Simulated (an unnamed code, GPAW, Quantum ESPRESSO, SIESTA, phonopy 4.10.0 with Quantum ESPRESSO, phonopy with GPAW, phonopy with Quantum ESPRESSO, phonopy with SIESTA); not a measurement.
**YS (Fm-3m): frozen phonons in the unit cell**

Is this structure of YS (Fm-3m) stable at the zone centre, and do the programs agree?

Method: DFT LDA, plane waves, GBRV ultrasoft pseudopotentials (first level), in Quantum ESPRESSO 7.5.

## Step 1: The starting structure

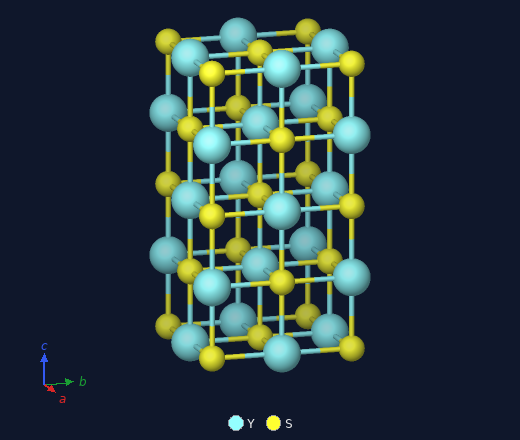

The cell as given, slightly off an axis (yttrium teal, sulfur yellow). 1×1×2 cells are drawn. This picture shows the conventional cell, with its axes. Some periodic images of atoms are drawn too.

## Step 2: A first look

A cheap run with smearing and empty bands tells whether the crystal has a gap, which sets the smearing width and the k meshes later on.

This step: DFT LDA, scalar-relativistic, plane waves, PAW; PAW set soft_1 (unnamed code).

input.yaml

```yaml
crystal:
  lattice:
    - [0.0, 2.74365, 2.74365]
    - [2.74365, 0.0, 2.74365]
    - [2.74365, 2.74365, 0.0]
  atoms:
    - { symbol: "Y", position: [0.5, 0.5, 0.5] }
    - { symbol: S, position: [0.0, 0.0, 0.0] }
kpoints:
  mp_grid: { grid: [6, 6, 6] }
hamiltonian:
  xc: lda
  pseudopotentials: { kind: paw, paw: { folder: soft_1 }, xc_functional: pbe }
scf:
  occupations: { method: gaussian, width: 0.1 }
output:
  forces: true
  stress: true
  eigenvalues: true
```

On the command line:

```bash
$ dft run input.yaml --threads 4 --pin off --max-ram 9216MiB --backend cpu --events-out ev --progress --plain --runs-dir out
```

Numbers of over 12 decimals in the logs are rounded to 6 here.

Log:

```text
Engine: dft, aarch64-unknown-linux-gnu
Pseudopotentials: kind: paw
Pseudopotential: Y, paw, valence charge 11, recommended cutoff 420 eV (normal), soft_1/Y.paw
Pseudopotential: S, paw, valence charge 6, recommended cutoff 420 eV (normal), soft_1/S.paw
Functional definition: SPW92
  exchange = slater_x
  correlation = pw_c
Crystal: 2 atoms, lattice volume = 41.306 Å³
Basis set: ecut = 420 eV, 869 PW (Γ)
Bands: 13, of which v1, the nominal top of the filled ones, is band 9 counted from 1 (8 counted from 0)
Symmetry: 48 space group operations
Space group: Fm-3m (ITA 225), of the structure as read, at distance tolerance 3.5e-5 Å
k-points: 16 of 216
Non-local potential: Y, projectors of the file, l = 0: 3, l = 1: 2, l = 2: 2, l = 3: 1
Non-local potential: S, projectors of the file, l = 0: 2, l = 1: 2, l = 2: 1
PAW form: soft (Blöchl's): semilocal exchange-correlation on the pseudo side does not see the compensation charge
[...]
E_ewald      = -1133.208887
  E_core_change = 0.482783  (= ΣΔE_core)
  E_smearing   = -0.001701  (= −TS)
  E_closure    = -0.000000  (closes the sum)
  Σ components = -4619.542274   (vs F -4619.542274, Δ=0.00e0)
--- Forces (eV/Å), atoms counted from 1 ---
  atom   1  Y      0.00000000    -0.00000000     0.00000000
  atom   2  S      0.00000000    -0.00000000    -0.00000000
  max |Σ_I F_I| component: 3.13e-29 eV/Å
--- Stress (GPa, compression-positive) ---
       -3.967627      -0.000000       0.000000
        0.000000      -3.967627       0.000000
        0.000000      -0.000000      -3.967627
  P = ⅓ Tr σ = -3.9676 GPa (-39.676 kbar)
--- Band table (eV; the first three rows and the last of 16) ---
  k-point 0: bands = [... 5 lower, 8.8437, 8.8437, 8.8437, 11.9811, 11.9811, 11.9811, 12.8205, 12.8205]
  k-point 1: bands = [... 5 lower, 7.5583, 8.1686, 8.1686, 12.2357, 12.5057, 12.5057, 14.0077, 14.0077]
  k-point 2: bands = [... 5 lower, 5.8327, 7.2992, 7.2992, 12.9523, 13.8159, 13.8159, 16.1629, 16.3979]
  k-point 15: bands = [... 5 lower, 6.8417, 7.0658, 7.3654, 11.5909, 14.4952, 14.7617, 15.7514, 16.0042]
[key lines of the parts left out:]
SCF converged after 7 iterations
Free energy (F): -4619.542274 eV
Fermi energy:    12.283039 eV
```

Run time: 0.41 s. Hardware: 4 threads of Arm Neoverse V1, shared host; peak memory 0.27 GiB.

Worked out from the results:

| Property | Result |
| --- | --- |
| pressure | -3.968 GPa |
| volume per atom | 20.65 Å³ |
| gap on the k-mesh | 0 eV |

No gap opens on this mesh, so smearing is kept; the start stands at -4.0 GPa.

## Step 3: Relaxing the cell, Quantum ESPRESSO LDA

A level has its own equilibrium cell, which is sought here; levels that aren't relaxed below take the first one's cell. Plane waves with GBRV ultrasoft potentials: the basis doesn't move with the atoms and converges with the cutoff.

This step: DFT LDA, plane waves, GBRV ultrasoft pseudopotentials (Quantum ESPRESSO 7.5).

relax.py

```python
import os
import numpy as np
from ase.io import read, write
from ase.calculators.espresso import Espresso, EspressoProfile
from ase.constraints import FixSymmetry
from ase.optimize import BFGS
from ase.filters import FrechetCellFilter

def calculator(label):
    return Espresso(profile=EspressoProfile(command='mpirun -n 4 pw.x -nk 4', pseudo_dir=os.path.abspath('pseudo')), directory=label,
                    pseudopotentials={'Y': 'Y.upf', 'S': 'S.upf'}, kpts=(14, 14, 14),
                    input_data=dict(ecutwfc=54.0, ecutrho=324.0, occupations='smearing', smearing='fd', degauss=0.00735, conv_thr=1e-10,
                                    mixing_beta=0.7, electron_maxstep=200, tprnfor=True, tstress=True))

atoms = read('POSCAR')
atoms.set_constraint(FixSymmetry(atoms, symprec=1e-3))
atoms.calc = calculator('relax')
opt = BFGS(FrechetCellFilter(atoms), trajectory='relax.traj')
if not opt.run(fmax=0.002, steps=80):
    raise RuntimeError('relaxation not converged')
print('cell', atoms.cell.cellpar().round(4), 'volume per atom', round(atoms.get_volume() / len(atoms), 4))
```

POSCAR

```
Y  S 
 1.0000000000000000
     0.0000000000000000    2.7436500000000001    2.7436500000000001
     2.7436500000000001    0.0000000000000000    2.7436500000000001
     2.7436500000000001    2.7436500000000001    0.0000000000000000
 Y   S  
   1   1
Direct
  0.5000000000000000  0.5000000000000000  0.5000000000000000
  0.0000000000000000  0.0000000000000000 -0.0000000000000000
```

On the command line:

```bash
$ python relax.py
```

Log:

```text
[clock times left out]
Step          Energy          fmax
BFGS:    0    -1595.060378        0.501207
BFGS:    1    -1595.069565        0.365319
BFGS:    2    -1595.079473        0.017734
BFGS:    3    -1595.079503        0.000584
cell [ 3.8309  3.8309  3.8309 60.     60.     60.    ] volume per atom 19.8775
```

The steps of the relaxation:

```tsv
step	energy less that of the first step (eV)	volume (Å³)
1	0.0000	41.31
2	-0.0092	40.87
3	-0.0191	39.70
4	-0.0191	39.76
```

```tsv
conventional cell, symmetrised	before	after	change
a (Å)	5.487	5.418	-1.3 %
b (Å)	5.487	5.418	-1.3 %
c (Å)	5.487	5.418	-1.3 %
volume (Å³/atom)	20.65	19.88	-3.8 %
```

Final coordinates:

```
CELL_PARAMETERS angstrom
0.00000 2.70887 2.70887
2.70887 0.00000 2.70887
2.70887 2.70887 0.00000
ATOMIC_POSITIONS crystal
Y 0.50000 0.50000 0.50000
S 0.00000 0.00000 0.00000
```

Numbers from this step:

```
volume per atom : 19.88 Å³
```

The cutoff is raised for this step, since the stress converges more slowly than the forces and a low one would shrink the cell.

## Step 4: Forces on displaced atoms, Quantum ESPRESSO LDA (own cell)

At the zone centre all cells move alike, so single atoms of the unit cell are moved, by 0.02 Å along the few directions that symmetry leaves unlike.

forces.py

```python
import os
import numpy as np
from ase.io import read, write
from ase.calculators.espresso import Espresso, EspressoProfile
from glob import glob

def calculator(label):
    return Espresso(profile=EspressoProfile(command='mpirun -n 4 pw.x -nk 4', pseudo_dir=os.path.abspath('pseudo')), directory=label,
                    pseudopotentials={'Y': 'Y.upf', 'S': 'S.upf'}, kpts=(14, 14, 14),
                    input_data=dict(ecutwfc=40.0, ecutrho=240.0, occupations='smearing', smearing='fd', degauss=0.00735, conv_thr=1e-10,
                                    mixing_beta=0.7, electron_maxstep=200, tprnfor=True, tstress=False))

forces = []
for name in sorted(glob('POSCAR-*')):
    atoms = read(name, format='vasp')
    atoms.calc = calculator(name.replace('POSCAR', 'disp'))
    forces.append(atoms.get_forces())
    print(name, 'energy', round(atoms.get_potential_energy(), 6), 'eV  largest force', round(float(abs(forces[-1]).max()), 5), 'eV/A', flush=True)
np.save('forces.npy', np.array(forces))
```

POSCAR

```
Y  S 
 1.0000000000000000
     0.0000000000000000    2.7088661999999988    2.7088661999999988
     2.7088661999999983    0.0000000000000000    2.7088661999999992
     2.7088661999999983    2.7088661999999988    0.0000000000000000
 Y   S  
   1   1
Direct
  0.5000000000000000  0.5000000000000001  0.5000000000000000
  0.0000000000000000  0.0000000000000000  0.0000000000000000
```

displace.py

```python
import phonopy
from phonopy.interface.calculator import read_crystal_structure, write_supercells_with_displacements

cell, info = read_crystal_structure('POSCAR', interface_mode='vasp')
ph = phonopy.Phonopy(cell, supercell_matrix=[1, 1, 1], primitive_matrix='P')
ph.generate_displacements(distance=0.02)
write_supercells_with_displacements('vasp', ph.supercell, ph.supercells_with_displacements)
ph.save('phonopy_disp.yaml')
print(len(ph.supercells_with_displacements), 'displaced supercells of', len(ph.supercell), 'atoms')
```

On the command line:

```bash
$ python displace.py
$ python forces.py
```

Log:

```text
POSCAR-001 energy -1595.073446 eV  largest force 0.11618 eV/A
POSCAR-002 energy -1595.073464 eV  largest force 0.11619 eV/A
```

The largest force component is 0.12 eV/Å. The forces are taken at 40 Ry, well under the cutoff of the relaxation, so they carry a larger basis error.

## Step 5: From forces to phonons, Quantum ESPRESSO LDA (own cell)

Forces over shifts give the constants, symmetry fills in the rest, and the drift of the forces is removed so that the acoustic modes vanish at Γ.

phonons.py

```python
import numpy as np
import phonopy

ph = phonopy.load('phonopy_disp.yaml', produce_fc=False, is_nac=False)
f = np.load('forces.npy')
ph.forces = f - f.mean(axis=1, keepdims=True)
ph.produce_force_constants()
ph.symmetrize_force_constants()
ph.run_qpoints([[0, 0, 0]])
print('THz', np.round(ph.qpoints.frequencies[0], 3))
ph.set_irreps([0, 0, 0], degeneracy_tolerance=0.05)
ph.show_irreps()
```

On the command line:

```bash
$ python phonons.py
```

Log:

```text
THz [-0.     0.     0.     9.231  9.231  9.231]

-------------------------------
  Irreducible representations
-------------------------------
q-point: [0. 0. 0.]
Point group: m-3m
Point group at q-point: m-3m

Original rotation matrices:

     1         2         3         4         5         6
 --------  --------  --------  --------  --------  --------
  1  0  0  -1  0  0   1  1  1  -1 -1 -1   0  1  0   0 -1  0
  0  1  0   0 -1  0   0  0 -1   0  0  1   1  0  0  -1  0  0
  0  0  1   0  0 -1  -1  0  0   1  0  0  -1 -1 -1   1  1  1

     7         8         9        10        11        12
 --------  --------  --------  --------  --------  --------
  0  0 -1   0  0  1  -1 -1 -1   1  1  1   0 -1  0   0  1  0
  1  1  1  -1 -1 -1   0  0  1   0  0 -1  -1  0  0   1  0  0
  0 -1  0   0  1  0   0  1  0   0 -1  0   0  0 -1   0  0  1

    13        14        15        16        17        18
 --------  --------  --------  --------  --------  --------
  0  0  1   0  0 -1  -1  0  0   1  0  0   0  0  1   0  0 -1
 -1 -1 -1   1  1  1   0 -1  0   0  1  0   1  0  0  -1  0  0
  1  0  0  -1  0  0   1  1  1  -1 -1 -1   0  1  0   0 -1  0

    19        20        21        22        23        24
 --------  --------  --------  --------  --------  --------
 -1  0  0   1  0  0  -1 -1 -1   1  1  1   0 -1  0   0  1  0
  1  1  1  -1 -1 -1   0  1  0   0 -1  0   0  0 -1   0  0  1
  0  0 -1   0  0  1   1  0  0  -1  0  0   1  1  1  -1 -1 -1

    25        26        27        28        29        30
 --------  --------  --------  --------  --------  --------
  0  1  0   0 -1  0   0  0 -1   0  0  1   1  0  0  -1  0  0
 -1 -1 -1   1  1  1   0 -1  0   0  1  0   0  0  1   0  0 -1
  0  0  1   0  0 -1  -1  0  0   1  0  0  -1 -1 -1   1  1  1

    31        32        33        34        35        36
 --------  --------  --------  --------  --------  --------
  1  1  1  -1 -1 -1   0  1  0   0 -1  0   0  0 -1   0  0  1
[...]
37        38        39        40        41        42
 --------  --------  --------  --------  --------  --------
[...]
43        44        45        46        47        48
 --------  --------  --------  --------  --------  --------
[...]
Transformation matrix:

 0.000  0.500  0.500
 0.500  0.000  0.500
 0.500  0.500  0.000

Rotation matrices after transformation matrix:

     E         i        C4        S4       C4^2       sgh
 --------  --------  --------  --------  --------  --------
[...]
C4        S4       C4^2       sgh       C2        sgd
 --------  --------  --------  --------  --------  --------
[...]
C4^2       sgh       C2        sgd       C3        S6
 --------  --------  --------  --------  --------  --------
[...]
C2        sgd       C3        S6        C4        S4
 --------  --------  --------  --------  --------  --------
[...]
C3        S6        C2        sgd       C3        S6
 --------  --------  --------  --------  --------  --------
[...]
C4        S4        C3        S6        C4        S4
 --------  --------  --------  --------  --------  --------
[...]
0  1  0   0 -1  0   0  0  1   0  0 -1   0  0  1   0  0 -1
  1  0  0  -1  0  0   1  0  0  -1  0  0   0 -1  0   0  1  0

    C3        S6        C2        sgd       C3        S6
 --------  --------  --------  --------  --------  --------
  0 -1  0   0  1  0  -1  0  0   1  0  0   0 -1  0   0  1  0
  0  0  1   0  0 -1   0  0  1   0  0 -1   0  0 -1   0  0  1
 -1  0  0   1  0  0   0  1  0   0 -1  0   1  0  0  -1  0  0

    C2        sgd       C3        S6        C4        S4
 --------  --------  --------  --------  --------  --------
 -1  0  0   1  0  0   0  1  0   0 -1  0   1  0  0  -1  0  0
  0  0 -1   0  0  1   0  0 -1   0  0  1   0  0 -1   0  0  1
  0 -1  0   0  1  0  -1  0  0   1  0  0   0  1  0   0 -1  0

Character table:

  1 (   0.000): T1u
    ( 3,   0.0) ( 3, 180.0) ( 1,   0.0) ( 1, 180.0) ( 1, 180.0) ( 1,   0.0)
    ( 1,   0.0) ( 1, 180.0) ( 1, 180.0) ( 1,   0.0) ( 1, 180.0) ( 1,   0.0)
    ( 1, 180.0) ( 1,   0.0) ( 1, 180.0) ( 1,   0.0) ( 0,   0.0) ( 0,   0.0)
    ( 1, 180.0) ( 1,   0.0) ( 0,   0.0) ( 0,   0.0) ( 1,   0.0) ( 1, 180.0)
    ( 0,   0.0) ( 0,   0.0) ( 1, 180.0) ( 1,   0.0) ( 0,   0.0) ( 0,   0.0)
    ( 1,   0.0) ( 1, 180.0) ( 0,   0.0) ( 0,   0.0) ( 1,   0.0) ( 1, 180.0)
    ( 0,   0.0) ( 0,   0.0) ( 1, 180.0) ( 1,   0.0) ( 0,   0.0) ( 0,   0.0)
    ( 1, 180.0) ( 1,   0.0) ( 0,   0.0) ( 0,   0.0) ( 1,   0.0) ( 1, 180.0)

  4 (   9.231): T1u
    ( 3,   0.0) ( 3, 180.0) ( 1,   0.0) ( 1, 180.0) ( 1, 180.0) ( 1,   0.0)
    ( 1,   0.0) ( 1, 180.0) ( 1, 180.0) ( 1,   0.0) ( 1, 180.0) ( 1,   0.0)
    ( 1, 180.0) ( 1,   0.0) ( 1, 180.0) ( 1,   0.0) ( 0,   0.0) ( 0,   0.0)
    ( 1, 180.0) ( 1,   0.0) ( 0,   0.0) ( 0,   0.0) ( 1,   0.0) ( 1, 180.0)
    ( 0,   0.0) ( 0,   0.0) ( 1, 180.0) ( 1,   0.0) ( 0,   0.0) ( 0,   0.0)
    ( 1,   0.0) ( 1, 180.0) ( 0,   0.0) ( 0,   0.0) ( 1,   0.0) ( 1, 180.0)
    ( 0,   0.0) ( 0,   0.0) ( 1, 180.0) ( 1,   0.0) ( 0,   0.0) ( 0,   0.0)
    ( 1, 180.0) ( 1,   0.0) ( 0,   0.0) ( 0,   0.0) ( 1,   0.0) ( 1, 180.0)
```

Worked out from the results:

```
highest optical zone-centre mode (no LO-TO term) : 307.9 cm⁻¹
lowest optical zone-centre mode                  : 307.9 cm⁻¹
```

No LO-TO term; unit eigenvectors of the mass-weighted matrix. Modes at Γ, with each element's share of the kinetic energy:

```tsv
mode	frequency (cm⁻¹)	symmetry	Y %	S %
1	0.0	T1u	73	27
2	0.0	T1u	73	27
3	0.0	T1u	73	27
4	307.9	T1u	27	73
5	307.9	T1u	27	73
6	307.9	T1u	27	73
```

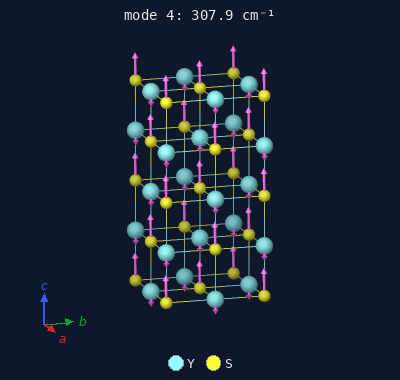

Displacement patterns of mode 4 at Γ; arrows are exaggerated. 1×1×2 conventional cells are drawn. Some periodic images of atoms are drawn too.

The lowest optical mode at Γ lies at 308 cm⁻¹.

## Step 6: The level's own cell, GPAW LDA

A level has its own equilibrium cell, which is sought here; levels that aren't relaxed below take the first one's cell. Plane waves don't move with the atoms and converge with the cutoff; the PAW setups add fixed atomic parts.

This step: DFT LDA, scalar-relativistic, plane waves, GPAW PAW setups (GPAW 26.7.0).

relax.py

```python
import os
import numpy as np
from ase.io import read, write
from gpaw import GPAW, PW, FermiDirac
from ase.constraints import FixSymmetry
from ase.optimize import BFGS
from ase.filters import FrechetCellFilter

def calculator(label):
    return GPAW(mode=PW(650), xc='LDA', kpts={'size': (14, 14, 14), 'gamma': True}, occupations=FermiDirac(0.1),
                convergence={'forces': 1e-4, 'density': 1e-7}, maxiter=200, txt=label + '.txt')

atoms = read('POSCAR')
atoms.set_constraint(FixSymmetry(atoms, symprec=1e-3))
atoms.calc = calculator('relax')
opt = BFGS(FrechetCellFilter(atoms), trajectory='relax.traj')
if not opt.run(fmax=0.002, steps=80):
    raise RuntimeError('relaxation not converged')
print('cell', atoms.cell.cellpar().round(4), 'volume per atom', round(atoms.get_volume() / len(atoms), 4))
```

POSCAR is that of step 4.

On the command line:

```bash
$ mpirun -n 4 gpaw python relax.py
```

Log:

```text
[clock times left out]
Step          Energy          fmax
BFGS:    0      -14.382279        0.044310
BFGS:    1      -14.382338        0.031429
BFGS:    2      -14.382376        0.000124
cell [ 3.8267  3.8267  3.8267 60.     60.     60.    ] volume per atom 19.8127
cell [ 3.8267  3.8267  3.8267 60.     60.     60.    ] volume per atom 19.8127
cell [ 3.8267  3.8267  3.8267 60.     60.     60.    ] volume per atom 19.8127
cell [ 3.8267  3.8267  3.8267 60.     60.     60.    ] volume per atom 19.8127
```

Step by step:

```tsv
step	energy less that of the first step (eV)	volume (Å³)
1	0.0000	39.76
2	-0.0001	39.72
3	-0.0001	39.63
```

```tsv
conventional cell, symmetrised	before	after	change
a (Å)	5.418	5.412	-0.1 %
b (Å)	5.418	5.412	-0.1 %
c (Å)	5.418	5.412	-0.1 %
volume (Å³/atom)	19.88	19.81	-0.3 %
```

The relaxed structure:

```xyz
2
Lattice="0.0000 2.7059 2.7059 2.7059 0.0000 2.7059 2.7059 2.7059 0.0000" Properties=species:S:1:pos:R:3 pbc="T T T"
Y     2.7059    2.7059    2.7059
S     0.0000    0.0000    0.0000
```

Numbers from this step:

* volume per atom: 19.81 Å³

Its volume is 0.3 % below that of the first level. The cutoff is raised for this step, since the stress converges more slowly than the forces and a low one would shrink the cell.

## Step 7: Displaced cells, GPAW LDA (own cell)

forces.py

```python
import os
import numpy as np
from ase.io import read, write
from gpaw import GPAW, PW, FermiDirac
from glob import glob
from ase.parallel import parprint, world

def calculator(label):
    return GPAW(mode=PW(600), xc='LDA', kpts={'size': (14, 14, 14), 'gamma': True}, occupations=FermiDirac(0.1),
                convergence={'forces': 1e-4, 'density': 1e-7}, maxiter=200, txt=label + '.txt')

forces = []
for name in sorted(glob('POSCAR-*')):
    atoms = read(name, format='vasp')
    atoms.calc = calculator(name.replace('POSCAR', 'disp'))
    forces.append(atoms.get_forces())
    parprint(name, 'energy', round(atoms.get_potential_energy(), 6), 'eV  largest force', round(float(abs(forces[-1]).max()), 5), 'eV/A', flush=True)
if world.rank == 0:
    np.save('forces.npy', np.array(forces))
```

POSCAR

```
Y  S 
 1.0000000000000000
     0.0000000000000000    2.7059185000000006    2.7059184999999997
     2.7059185000000006    0.0000000000000000    2.7059185000000001
     2.7059185000000010    2.7059185000000006    0.0000000000000000
 Y   S  
   1   1
Direct
  0.5000000000000001  0.5000000000000001  0.4999999999999999
  0.0000000000000000  0.0000000000000000 -0.0000000000000000
```

displace.py is that of step 4.

On the command line:

```bash
$ python displace.py
$ mpirun -n 4 gpaw python forces.py
```

Log:

```text
POSCAR-001 energy -14.364136 eV  largest force 0.11587 eV/A
POSCAR-002 energy -14.364136 eV  largest force 0.11587 eV/A
```

Worked out from the results:

| Quantity | Value |
| --- | --- |
| net force left over, by displaced cell | 0, 0 eV/Å |

The largest force component is 0.12 eV/Å.

(Continued in part 2 of 2.)

[Host names and launcher messages were left out of these logs when they were recorded.]

[Logs are printed without paths, hosts, clocks, repeated set-up lines and the standing remarks that a program may print on its own settings, such as how far it seeks lower states.]

[Hosts, paths, dates, database ids (printed as entryN), source tags and the programs' standing remarks are cut or masked in the printed files.]
